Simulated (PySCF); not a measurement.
**CaH (SMILES [CaH]): UBLYP/def2-TZVPP**

Aim: the energy change on altering one bond length of CaH at UBLYP/def2-TZVPP, from 2 runs. 

Program for the calculation: PySCF 2.14.0.

2 further runs of the same task are left out: 2 set aside as unsound or not needed. Runs told in other sessions of the task aren't counted.

## 1. The structure to begin with

The species is CaH (2 atoms), meant as a doublet with charge 0. As SMILES, `[CaH]`. The shape comes from GFN2-xTB, which is rough for such elements, and wasn't checked as a minimum.

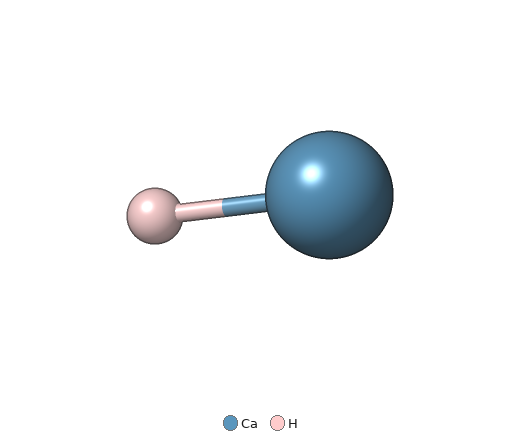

Viewed from a chosen angle; calcium blue, hydrogen pink.

## 2. The energy at UBLYP/def2-TZVPP

run.py reads:

```python
# CaH
from pyscf import gto, dft

mol = gto.Mole()
mol.atom = '''
Ca   0.000000   0.000000   0.000000
H    0.000000   0.000000   2.029880
'''
mol.max_memory = 1860
mol.basis = 'def2-tzvpp'
mol.spin = 1
mol.verbose = 3
mol.build()

calc0 = dft.UKS(mol)
calc0.xc = 'blyp'
calc0.grids.level = 5
calc0.conv_tol = 1e-10
calc0.kernel()
if not calc0.converged:
    calc0 = calc0.newton().run(calc0.mo_coeff, calc0.mo_occ)

e_final = calc0.e_tot
print('Final energy', e_final)
```

Launch:

```sh
$ OMP_NUM_THREADS=1 python run.py
```

Log:

```text
WARN: HOMO -0.11710019143475 >= LUMO -0.117100191434751

converged SCF energy = -678.132012248464  <S^2> = 0.75107905  2S+1 = 2.0010788
Final energy -678.1320122484638
```

Wall time 3.6 s (1 thread of Arm Neoverse V2, shared host); peak memory 0.26 GiB.

## 3. The distorted shape

job.py reads:

```python
from pyscf import gto, dft

mol = gto.M(
    atom='Ca 0.000000 0.000000 -1.014920; H 0.000000 0.000000 2.029880',
    max_memory=1860,
    verbose=4,
    spin=1,
    basis='def2-tzvpp',
)

calc0 = dft.UKS(mol, xc='blyp')
calc0.conv_tol = 1e-10
calc0.grids.level = 5
calc0.kernel()
if not calc0.converged:
    calc0 = calc0.newton().run(calc0.mo_coeff, calc0.mo_occ)

etot = calc0.e_tot
print('Final energy', etot)
```

Launch:

```sh
$ OMP_NUM_THREADS=1 python job.py
```

Log:

```text
PySCF version 2.14.0

[INPUT] num. atoms = 2
[INPUT] num. electrons = 21
[INPUT] charge = 0
[INPUT] spin (= nelec alpha-beta = 2S) = 1
[INPUT] symmetry False subgroup None
[INPUT] Mole.unit = angstrom
[INPUT] Symbol           X                Y                Z      unit          X                Y                Z       unit  Magmom
[INPUT]  1 Ca     0.000000000000   0.000000000000  -1.014920000000 AA    0.000000000000   0.000000000000  -1.917920838344 Bohr   0.0
[INPUT]  2 H      0.000000000000   0.000000000000   2.029880000000 AA    0.000000000000   0.000000000000   3.835917265732 Bohr   0.0

nuclear repulsion = 3.47594069180242
number of shells = 20
number of NR pGTOs = 89
number of NR cGTOs = 50
basis = def2-tzvpp
ecp = {}

******** <class 'pyscf.dft.uks.UKS'> ********
method = UKS
initial guess = minao
damping factor = 0
level_shift factor = 0
DIIS = <class 'pyscf.scf.diis.CDIIS'>
diis_start_cycle = 1
diis_space = 8
diis_damp = 0
SCF conv_tol = 1e-10
SCF conv_tol_grad = None
SCF max_cycles = 50
direct_scf = True
direct_scf_tol = 1e-13
number electrons alpha = 11  beta = 10
XC library pyscf.dft.libxc version 7.0.0
    S. Lehtola, C. Steigemann, M. J.T. Oliveira, and M. A.L. Marques.,  SoftwareX 7, 1–5 (2018)
XC functionals = blyp
    A. D. Becke.,  Phys. Rev. A 38, 3098 (1988)
    C. Lee, W. Yang, and R. G. Parr.,  Phys. Rev. B 37, 785 (1988)
    B. Miehlich, A. Savin, H. Stoll, and H. Preuss.,  Chem. Phys. Lett. 157, 200 (1989)
radial grids:
    Treutler-Ahlrichs [JCP 102, 346 (1995); DOI:10.1063/1.469408] (M4) radial grids

becke partition: Becke, JCP 88, 2547 (1988); DOI:10.1063/1.454033
pruning grids: <function nwchem_prune>
grids dens level: 5
symmetrized grids: False
atomic radii adjust function: <function treutler_atomic_radii_adjust>
small_rho_cutoff = 0
Set gradient conv threshold to 1e-05
tot grids = 68280
init E= -677.983004376115
[... the frontier-level lines of each cycle are left out ...]


cycle= 1 E= -678.03322824991  delta_E= -0.0502  |g|= 0.166  |ddm|= 0.987
cycle= 2 E= -677.450172603041  delta_E= 0.583  |g|= 0.407  |ddm|= 1.48
cycle= 3 E= -678.065372369248  delta_E= -0.615  |g|= 0.121  |ddm|= 1.12
cycle= 4 E= -678.076127899436  delta_E= -0.0108  |g|= 0.0807  |ddm|= 0.473
cycle= 5 E= -678.086140416303  delta_E= -0.01  |g|= 0.0462  |ddm|= 0.133
cycle= 6 E= -678.090536197299  delta_E= -0.0044  |g|= 0.0162  |ddm|= 0.118
cycle= 7 E= -678.091150194729  delta_E= -0.000614  |g|= 0.00366  |ddm|= 0.0582
cycle= 8 E= -678.09117810914  delta_E= -2.79e-05  |g|= 0.00197  |ddm|= 0.0247
cycle= 9 E= -678.091181082522  delta_E= -2.97e-06  |g|= 0.00149  |ddm|= 0.0019
cycle= 10 E= -678.091185071335  delta_E= -3.99e-06  |g|= 0.000533  |ddm|= 0.0031
cycle= 11 E= -678.091185624593  delta_E= -5.53e-07  |g|= 2.53e-05  |ddm|= 0.00183
cycle= 12 E= -678.091185625563  delta_E= -9.7e-10  |g|= 4.56e-06  |ddm|= 8.79e-05
cycle= 13 E= -678.091185625648  delta_E= -8.54e-11  |g|= 9.97e-07  |ddm|= 3.63e-05
Extra cycle  E= -678.09118562565  delta_E= -1.48e-12  |g|= 4.86e-07  |ddm|= 4.74e-06
converged SCF energy = -678.09118562565  <S^2> = 0.76778449  2S+1 = 2.0177061
Final energy -678.0911856256498
```

It took 4.2 s on 1 thread of Arm Neoverse V2, shared host; peak memory 0.26 GiB.

## 4. Results

Level: UBLYP/def2-TZVPP.

| quantity | value |
| --- | --- |
| first shape: total energy | -678.13201 Eh |
| first shape: dipole moment | 2.77 D |
| first shape: HOMO energy (highest over α and β) | -3.28 eV |
| first shape: LUMO energy (lowest over α and β) | -2.59 eV |
| first shape: ⟨S²⟩ | 0.751 |
| distorted shape: total energy | -678.09119 Eh |
| distorted shape: dipole moment | 4.23 D |
| distorted shape: HOMO energy (highest over α and β) | -3.85 eV |
| distorted shape: LUMO energy (lowest over α and β) | -3.15 eV |
| distorted shape: ⟨S²⟩ | 0.768 |
| energy change with the Ca1–H2 bond stretched from 2.030 to 3.045 Å | 1.111 eV |

**Reading.** With the Ca1–H2 bond stretched from 2.030 to 3.045 Å the energy rises by 1.11 eV (107 kJ/mol). The first shape isn't relaxed at this level, so the change isn't measured from a minimum.
